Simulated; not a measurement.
# BaC₂: electron bands

BaC₂, trigonal, space group R3̄m (No. 166), a = 5.083 Å and c = 7.362 Å. The bands below were taken from an LDA calculation by the program (a plane-wave cutoff of 420 eV and 9 × 9 × 9 k-points). Dots are the computed points. Zero is the top of the valence band.

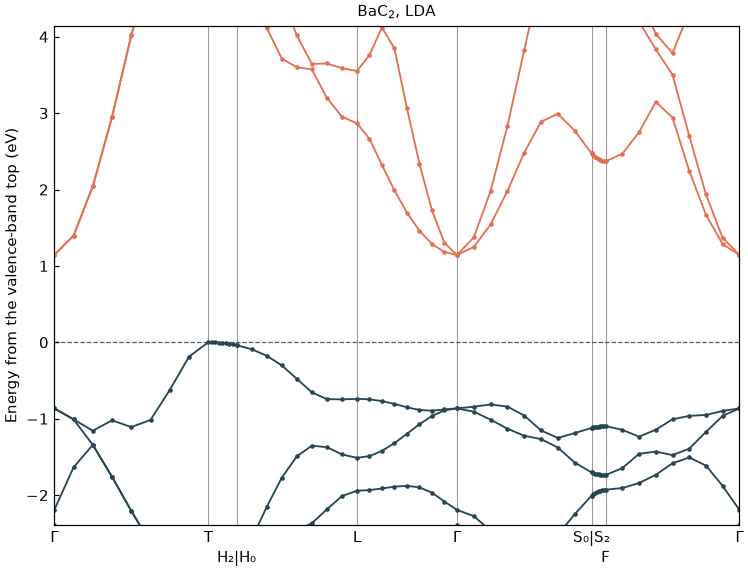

On the lines shown, the highest filled state is at T, the lowest empty one at Γ. That makes an indirect gap of 1.14 eV. Vertical transitions start at 2.01 eV, at Γ. LDA as a rule gives too small a gap, so the measured one is probably larger. Spin–orbit coupling isn't included. The run says nothing on whether this crystal structure is the stable one.

| point | highest filled (eV) | lowest empty (eV) | difference (eV) |
| --- | --- | --- | --- |
| Γ | −0.86 | 1.14 | 2.01 |
| T | 0.00 | 6.55 | 6.55 |
| H₂ | −0.04 | 5.55 | 5.59 |
| H₀ | −0.04 | 5.55 | 5.59 |
| L | −0.74 | 2.87 | 3.61 |
| S₀ | −1.12 | 2.47 | 3.59 |
| S₂ | −1.12 | 2.47 | 3.59 |
| F | −1.10 | 2.37 | 3.46 |

Some of these levels lie outside the frame of the plot.

What the underlying runs cost (LDA, BaC2, 3 atoms, k-mesh 9×9×9, cutoff 420 eV), all on 2 threads of Arm Neoverse V2, shared host:

| run | dense mesh | wall time |
| --- | --- | --- |
| SCF | – | 2.3 s |
| SCF, dense-mesh levels and bands, from a saved state | 18×18×18 | 11 s |
